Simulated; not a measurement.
**Single-point calculation, with input and output: Si₂H₆**

System: Si₂H₆.
Method: RKS PBE0-D4/def2-TZVPP.

The geometry comes from this level: PBE0-D4/def2-TZVP.

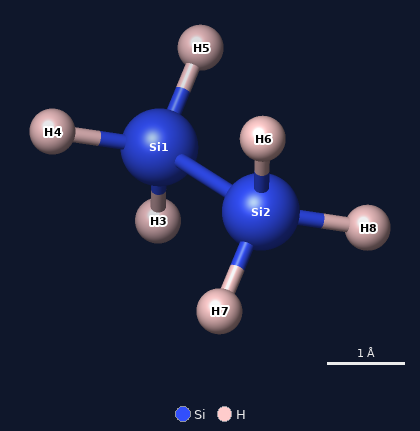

*The structure (ball-and-stick view, seen at a tilt; atoms are numbered from 1 in the order of the input).*

Bond lengths as drawn: H–Si 1.49 Å and Si–Si 2.34 Å.

**Input**
```yaml
crystal:
  periodic: [false, false, false]
  atoms:
    - {symbol: Si, position_ang: [-1.501312, -0.444594, -0.145044]}
    - {symbol: Si, position_ang: [0.488395, -1.392368, 0.637142]}
    - {symbol: H, position_ang: [-2.584393, -1.464308, -0.154511]}
    - {symbol: H, position_ang: [-1.917291, 0.683184, 0.731320]}
    - {symbol: H, position_ang: [-1.320190, 0.069973, -1.528990]}
    - {symbol: H, position_ang: [1.577676, -0.379319, 0.646915]}
    - {symbol: H, position_ang: [0.303563, -1.905891, 2.020997]}
    - {symbol: H, position_ang: [0.897576, -2.522753, -0.239003]}
basis:
  gaussian: {orbitals: def2-TZVPP}
hamiltonian: {xc: pbe0, dispersion: d4}
output: {orbitals: {seedname: orbitals}}
```

Launch command:
```bash
dft run in.yaml --threads 4 --pin off --events-out ev --progress --plain --max-ram 9574MiB
```

**The program's output**
```
Functional definition: PBE0
  name "PBE0"
  cite "Adamo & Barone, J. Chem. Phys. 110, 6158 (1999) doi:10.1063/1.478522"
  cite "Perdew, Burke & Ernzerhof, Phys. Rev. Lett. 77, 3865 (1996) doi:10.1103/PhysRevLett.77.3865"
  parent pbe
  parameter a = 0.25
  parameter kappa = 0.804
  parameter beta = 0.06672455060314922
  exchange = (1 - a)*pbe_x(kappa = kappa, mu = beta*pi^2/3) + a*exact_x
  correlation = pbe_c(beta = beta)
936 factors; their error is unknown
mean field evaluation 1: about -15845.7981 eV, gradient 1.1e1 eV
mean field evaluation 2: about -15846.1606 eV, gradient 4.8e0 eV
mean field evaluation 4: about -15846.2274 eV, gradient 2.4e-1 eV
mean field evaluation 8: about -15846.2580 eV, gradient 1.6e-1 eV
mean field -15846.25807291 eV, -582.3392431998 hartree, gradient 2.8e-5 eV, S^2 0.000000; 0 other end points of the search recorded, 0 dependent functions left out
reference -15846.25810583 eV, -582.3392444097 hartree; 17, 17 occupied and 151, 151 virtual orbitals, 936 factors
Total energy: -15846.36755388 eV, -582.3432665514 hartree
```

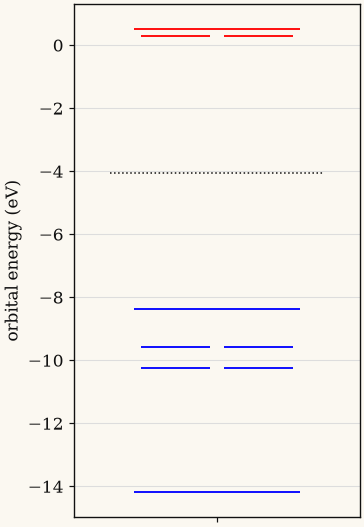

*Orbital energies near the frontier; the dotted line parts filled from empty levels, and levels within 0.02 eV of each other stand side by side.*

Highest filled −8.39 eV, lowest empty 0.29 eV, 8.68 eV apart.

**Summary**

```csv
quantity,value
outcome,converged
total energy,−15846.3676 eV
mean-field energy,−15846.2581 eV
dispersion energy,−0.1094 eV
SCF solution under orbital rotations,stable
HOMO,−8.39 eV
LUMO,0.29 eV
hardware,"4 threads of Arm Neoverse V1, 23 GiB of memory available, shared host"
wall time,1 s (CPU time 3.5 s)
peak memory,0.54 GiB
```
